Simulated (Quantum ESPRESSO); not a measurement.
## GaAs (F-43m): a volume series of phonon spectra

Wanted: mode Grüneisen parameters of GaAs and a free-energy fit over volumes.

What experiment has found for this phase:
- volume expansion coefficient 16.2 1e-6/K, heat capacity C_P per formula unit 46.8 J/mol/K and bulk modulus 74.8 GPa near room temperature (given in “High-Throughput Prediction of Finite-Temperature Properties using the Quasi-Harmonic Approximation”, 2016, arXiv:1603.06924)

Program: Quantum ESPRESSO 7.5. Level of theory: DFT LDA, scalar-relativistic, plane waves, GBRV ultrasoft pseudopotentials. Results are calculated unless marked as measured.

### 1. The starting structure

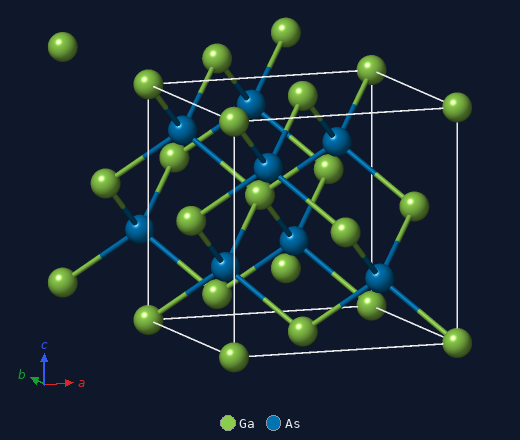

The cell as given, slightly off an axis (gallium green, arsenic blue). 1×2×1 cells are drawn. This picture shows the conventional cell, with its axes. Bonds to atoms that aren't drawn are left out. Some periodic images of atoms are drawn too.

### 2. A first coarse run

A cheap single point shows whether the cell is a metal or an insulator and how far it is from rest; that sets the k-mesh and the occupations of what follows.

The input, probe.in:

```
&CONTROL
  calculation = 'scf'
  prefix      = 'x'
  outdir      = './tmp'
  pseudo_dir  = './pseudo'
  tprnfor     = .true.
  tstress     = .true.
  verbosity   = 'high'
/
&SYSTEM
  ibrav       = 0
  nat         = 2
  ntyp        = 2
  ecutwfc     = 34.0
  ecutrho     = 204.0
  occupations = 'smearing'
  smearing    = 'gaussian'
  degauss     = 0.01
/
&ELECTRONS
  conv_thr         = 1.0d-07
  mixing_beta      = 0.7
  electron_maxstep = 100
/
ATOMIC_SPECIES
 Ga     69.7230  Ga.upf
 As     74.9216  As.upf
CELL_PARAMETERS angstrom
     0.000000000    2.826850000    2.826850000
     2.826850000    0.000000000    2.826850000
     2.826850000    2.826850000    0.000000000
ATOMIC_POSITIONS crystal
 Ga     0.000000000   0.000000000   0.000000000
 As     0.250000000   0.250000000   0.250000000
K_POINTS automatic
 6 6 6 0 0 0
```

Launch:

```sh
OMP_NUM_THREADS=1 mpirun -n 4 pw.x -nk 4 -in probe.in > probe.out
```

What it wrote:

```text
Program PWSCF v.7.5

     This program is part of the open-source Quantum ESPRESSO suite
     for quantum simulation of materials; please cite
         "P. Giannozzi et al., J. Phys.:Condens. Matter 21 395502 (2009);
         "P. Giannozzi et al., J. Phys.:Condens. Matter 29 465901 (2017);
         "P. Giannozzi et al., J. Chem. Phys. 152 154105 (2020);
     in publications or presentations arising from this work. More details at

     Message from routine setup:
     using ibrav=0 with symmetry is DISCOURAGED, use correct ibrav instead

     G-vector sticks info
     --------------------
     sticks:   dense  smooth     PW     G-vecs:    dense   smooth      PW
     Sum         805     535    163                15065     8099    1459

     Using Slab Decomposition

     bravais-lattice index     =            0
     lattice parameter (alat)  =       7.5547  a.u.
     unit-cell volume          =     304.8842 (a.u.)^3
     number of atoms/cell      =            2
     number of atomic types    =            2
     number of electrons       =        24.00
     number of Kohn-Sham states=           16
     kinetic-energy cutoff     =      34.0000  Ry
     charge density cutoff     =     204.0000  Ry
     scf convergence threshold =      1.0E-07
     mixing beta               =       0.7000
     number of iterations used =            8  plain     mixing
     Exchange-correlation= SLA  PZ   NOGX NOGC
                           (   1   1   0   0   0   0   0)

     celldm(1)=   7.554690  celldm(2)=   0.000000  celldm(3)=   0.000000
     celldm(4)=   0.000000  celldm(5)=   0.000000  celldm(6)=   0.000000

     crystal axes: (cart. coord. in units of alat)
               a(1) = (   0.000000   0.707107   0.707107 )
               a(2) = (   0.707107   0.000000   0.707107 )
               a(3) = (   0.707107   0.707107   0.000000 )

     reciprocal axes: (cart. coord. in units 2 pi/alat)
               b(1) = ( -0.707107  0.707107  0.707107 )
               b(2) = (  0.707107 -0.707107  0.707107 )
               b(3) = (  0.707107  0.707107 -0.707107 )

     PseudoPot. # 1 for Ga read from file:
     ./pseudo/Ga.upf
     Pseudo is Ultrasoft + core correction, Zval = 19.0
     Using radial grid of  871 points,  6 beta functions with:
                l(1) =   0
                l(2) =   0
                l(3) =   1
                l(4) =   1
                l(5) =   2
                l(6) =   2
     Q(r) pseudized with  8 coefficients,  rinner =    1.250   1.250   1.250
                                                       1.250   1.250

     PseudoPot. # 2 for As read from file:
     ./pseudo/As.upf
     Pseudo is Ultrasoft + core correction, Zval =  5.0
     Using radial grid of  875 points,  6 beta functions with:
                l(1) =   0
                l(2) =   0
                l(3) =   1
                l(4) =   1
                l(5) =   2
                l(6) =   2
     Q(r) pseudized with  8 coefficients,  rinner =    1.300   1.300   1.300
                                                       1.300   1.300

     atomic species   valence    mass     pseudopotential
     Ga               19.00    69.72300     Ga( 1.00)
     As                5.00    74.92160     As( 1.00)

     24 Sym. Ops. (no inversion) found

                                    s                        frac. trans.

      isym =  1     identity

 cryst.   s( 1) = (     1          0          0      )
                  (     0          1          0      )
                  (     0          0          1      )

 cart.    s( 1) = (  1.0000000 -0.0000000  0.0000000 )
                  ( -0.0000000  1.0000000  0.0000000 )
                  ( -0.0000000  0.0000000  1.0000000 )

      isym =  2     180 deg rotation - cart. axis [0,0,1]

 cryst.   s( 2) = (     0          1         -1      )
                  (     1          0         -1      )
                  (     0          0         -1      )

 cart.    s( 2) = ( -1.0000000  0.0000000  0.0000000 )
                  (  0.0000000 -1.0000000  0.0000000 )
                  (  0.0000000 -0.0000000  1.0000000 )

      isym =  3     180 deg rotation - cart. axis [0,1,0]

 cryst.   s( 3) = (     0         -1          1      )
                  (     0         -1          0      )
                  (     1         -1          0      )

 cart.    s( 3) = ( -1.0000000 -0.0000000 -0.0000000 )
                  (  0.0000000  1.0000000 -0.0000000 )
                  (  0.0000000  0.0000000 -1.0000000 )

      isym =  4     180 deg rotation - cart. axis [1,0,0]

 cryst.   s( 4) = (    -1          0          0      )
                  (    -1          0          1      )
                  (    -1          1          0      )

 cart.    s( 4) = (  1.0000000  0.0000000 -0.0000000 )
                  ( -0.0000000 -1.0000000 -0.0000000 )
                  ( -0.0000000 -0.0000000 -1.0000000 )

      isym =  5     120 deg rotation - cart. axis [-1,-1,-1]

 cryst.   s( 5) = (     0          0          1      )
[...]
cart.    s( 5) = (  0.0000000  1.0000000 -0.0000000 )
[...]
isym =  6     120 deg rotation - cart. axis [-1,1,1]

 cryst.   s( 6) = (     1         -1          0      )
[...]
cart.    s( 6) = ( -0.0000000 -1.0000000 -0.0000000 )
[...]
isym =  7     120 deg rotation - cart. axis [1,1,-1]

 cryst.   s( 7) = (    -1          1          0      )
[...]
cart.    s( 7) = ( -0.0000000  1.0000000  0.0000000 )
[...]
isym =  8     120 deg rotation - cart. axis [1,-1,1]

 cryst.   s( 8) = (     0          0         -1      )
[...]
cart.    s( 8) = (  0.0000000 -1.0000000  0.0000000 )
[...]
isym =  9     120 deg rotation - cart. axis [1,1,1]

 cryst.   s( 9) = (     0          1          0      )
[...]
cart.    s( 9) = ( -0.0000000  0.0000000  1.0000000 )
[...]
isym = 10     120 deg rotation - cart. axis [-1,1,-1]

 cryst.   s(10) = (    -1          0          1      )
[...]
cart.    s(10) = (  0.0000000 -0.0000000  1.0000000 )
[...]
isym = 11     120 deg rotation - cart. axis [1,-1,-1]

 cryst.   s(11) = (     1          0         -1      )
[...]
cart.    s(11) = (  0.0000000  0.0000000 -1.0000000 )
[...]
isym = 12     120 deg rotation - cart. axis [-1,-1,1]

 cryst.   s(12) = (     0         -1          0      )
[...]
-86.9642 -86.9642 -86.9642  -7.8789  -7.8501  -7.8501  -7.7762  -7.7762
    -5.4871   4.1956   6.6004   6.6004   8.4642  11.2090  11.2090  11.5543

     occupation numbers
     1.0000   1.0000   1.0000   1.0000   1.0000   1.0000   1.0000   1.0000
     1.0000   1.0000   1.0000   1.0000   0.0000   0.0000   0.0000   0.0000

          k = 0.2357 0.2357-0.2357 (  1008 PWs)   bands (ev):

   -86.9642 -86.9642 -86.9640  -7.9187  -7.8402  -7.8402  -7.7743  -7.7743
    -4.6584   1.5352   6.0525   6.0525   8.0396  11.6273  11.6273  14.0782

     occupation numbers
     1.0000   1.0000   1.0000   1.0000   1.0000   1.0000   1.0000   1.0000
     1.0000   1.0000   1.0000   1.0000   0.0000   0.0000   0.0000   0.0000

          k =-0.3536-0.3536 0.3536 (  1008 PWs)   bands (ev):

   -86.9642 -86.9642 -86.9639  -7.9365  -7.8365  -7.8365  -7.7720  -7.7720
    -4.0401   0.2754   5.8374   5.8374   7.8196  11.5659  11.5659  14.5700

     occupation numbers
     1.0000   1.0000   1.0000   1.0000   1.0000   1.0000   1.0000   1.0000
     1.0000   1.0000   1.0000   1.0000   0.0000   0.0000   0.0000   0.0000

          k = 0.2357 0.0000-0.0000 (   998 PWs)   bands (ev):

[...]
occupation numbers
[...]
k = 0.3536 0.1179-0.1179 (  1022 PWs)   bands (ev):

[...]
occupation numbers
[...]
k =-0.2357-0.4714 0.4714 (  1017 PWs)   bands (ev):

[...]
occupation numbers
[...]
k =-0.1179-0.3536 0.3536 (  1019 PWs)   bands (ev):

[...]
occupation numbers
[...]
k = 0.0000-0.2357 0.2357 (  1013 PWs)   bands (ev):

[...]
occupation numbers
[...]
k = 0.4714 0.0000-0.0000 (  1030 PWs)   bands (ev):

[...]
occupation numbers
[...]
k =-0.1179-0.5893 0.5893 (  1026 PWs)   bands (ev):

[...]
occupation numbers
[...]
k =-0.0000-0.4714 0.4714 (  1031 PWs)   bands (ev):

[...]
occupation numbers
[...]
k =-0.7071 0.0000 0.0000 (  1034 PWs)   bands (ev):

[...]
occupation numbers
[...]
k =-0.2357-0.4714 0.7071 (  1032 PWs)   bands (ev):

[...]
occupation numbers
[...]
k =-0.1179-0.3536 0.5893 (  1032 PWs)   bands (ev):

   -86.9642 -86.9641 -86.9641  -7.9498  -7.8283  -7.8167  -7.7841  -7.7721
    -3.4891   0.4125   3.2882   4.5055  10.4903  11.2398  13.0974  14.3003

     occupation numbers
     1.0000   1.0000   1.0000   1.0000   1.0000   1.0000   1.0000   1.0000
     1.0000   1.0000   1.0000   1.0000   0.0000   0.0000   0.0000   0.0000

          k =-0.7071 0.2357 0.0000 (  1016 PWs)   bands (ev):

   -86.9641 -86.9641 -86.9640  -7.9588  -7.8201  -7.8104  -7.7912  -7.7685
    -3.2556   0.2205   3.6124   3.7517  10.1514  10.3379  14.0027  14.3009

     occupation numbers
     1.0000   1.0000   1.0000   1.0000   1.0000   1.0000   1.0000   1.0000
     1.0000   1.0000   1.0000   1.0000   0.0000   0.0000   0.0000   0.0000

     the Fermi energy is     7.1538 ev

!    total energy              =    -454.82119066 Ry
     estimated scf accuracy    <       0.00000003 Ry
     smearing contrib. (-TS)   =      -0.00002959 Ry
     internal energy E=F+TS    =    -454.82116107 Ry

     The total energy is F=E-TS. E is the sum of the following terms:
     one-electron contribution =    -407.25743218 Ry
     hartree contribution      =     211.22693296 Ry
     xc contribution           =     -78.88289660 Ry
     ewald contribution        =    -179.90776525 Ry

     convergence has been achieved in  10 iterations

     Forces acting on atoms (cartesian axes, Ry/au):

     atom    1 type  1   force =    -0.00000000    0.00000000   -0.00000000
     atom    2 type  2   force =     0.00000000    0.00000000   -0.00000000
     The non-local contrib.  to forces
     atom    1 type  1   force =     0.00000000    0.00000000    0.00000000
     atom    2 type  2   force =     0.00000000    0.00000000    0.00000000
     The ionic contribution  to forces
     atom    1 type  1   force =     0.00000000    0.00000000    0.00000000
     atom    2 type  2   force =    -0.00000000   -0.00000000   -0.00000000
     The local contribution  to forces
     atom    1 type  1   force =    -0.00000000   -0.00000000   -0.00000000
     atom    2 type  2   force =    -0.00000000   -0.00000000   -0.00000000
     The core correction contribution to forces
     atom    1 type  1   force =    -0.00000000    0.00000000   -0.00000000
     atom    2 type  2   force =     0.00000000   -0.00000000    0.00000000
     The Hubbard contrib.    to forces
     atom    1 type  1   force =     0.00000000    0.00000000    0.00000000
     atom    2 type  2   force =     0.00000000    0.00000000    0.00000000
     The SCF correction term to forces
     atom    1 type  1   force =     0.00000000   -0.00000000   -0.00000000
     atom    2 type  2   force =     0.00000000   -0.00000000   -0.00000000

     Total force =     0.000000     Total SCF correction =     0.000000

     Computing stress (Cartesian axis) and pressure

          total   stress  (Ry/bohr**3)                   (kbar)     P=      -20.00
  -0.00013595   0.00000000   0.00000000          -20.00        0.00        0.00
   0.00000000  -0.00013595   0.00000000            0.00      -20.00        0.00
   0.00000000   0.00000000  -0.00013595            0.00        0.00      -20.00

     kinetic stress (kbar)   8798.94     -0.00     -0.00
                               -0.00   8798.94     -0.00
                               -0.00     -0.00   8798.94

     local   stress (kbar)  -8060.97     -0.00      0.00
                               -0.00  -8060.97     -0.00
                                0.00     -0.00  -8060.97

     nonloc. stress (kbar)   1475.97      0.00      0.00
                               -0.00   1475.97      0.00
                                0.00     -0.00   1475.97

     hartree stress (kbar)  33971.98      0.00     -0.00
                                0.00  33971.98      0.00
                               -0.00      0.00  33971.98

     exc-cor stress (kbar)   9916.63      0.00      0.00
                                0.00   9916.63      0.00
                                0.00      0.00   9916.63

     corecor stress (kbar) -17187.68     -0.00      0.00
                               -0.00 -17187.68      0.00
                                0.00      0.00 -17187.68

     ewald   stress (kbar) -28934.86      0.00      0.00
                                0.00 -28934.86      0.00
                                0.00      0.00 -28934.86

     hubbard stress (kbar)      0.00      0.00      0.00
                                0.00      0.00      0.00
                                0.00      0.00      0.00

     DFT-D   stress (kbar)      0.00      0.00      0.00
[...]
XDM     stress (kbar)      0.00      0.00      0.00
[...]
dft-nl  stress (kbar)      0.00      0.00      0.00
                                0.00      0.00      0.00
                                0.00      0.00      0.00

     TS-vdW  stress (kbar)      0.00      0.00      0.00
                                0.00      0.00      0.00
                                0.00      0.00      0.00

     MDB     stress (kbar)      0.00      0.00      0.00
                                0.00      0.00      0.00
                                0.00      0.00      0.00

     3D-RISM stress (kbar)      0.00      0.00      0.00
                                0.00      0.00      0.00
                                0.00      0.00      0.00

     Writing all to output data dir ./tmp/x.save/ :
     XML data file, charge density, pseudopotentials, collected wavefunctions

   JOB DONE.
```

It took 2.6 s on 4 MPI ranks of Arm Neoverse V2, shared host; 9.9 s of CPU time.

Numbers from this step:

| Item | Value |
| --- | --- |
| volume per atom | 22.59 Å³ |
| pressure | -2 GPa |
| gap on the k-mesh | 0.2835 eV |

The start is under -2 GPa at this level and looks like an insulator or semiconductor on this mesh.

(Continued in part 2 of 6.)

[Logs are printed without paths, hosts, clocks, repeated set-up lines and the standing remarks that a program may print on its own settings, such as how far it seeks lower states.]

[Hosts, paths, dates, database ids (printed as entryN), source tags and the programs' standing remarks are cut or masked in the printed files.]

[A step with changed settings may run another functional than the one named; its input shows which.]

[Of the runs on displaced cells, only some may be shown.]
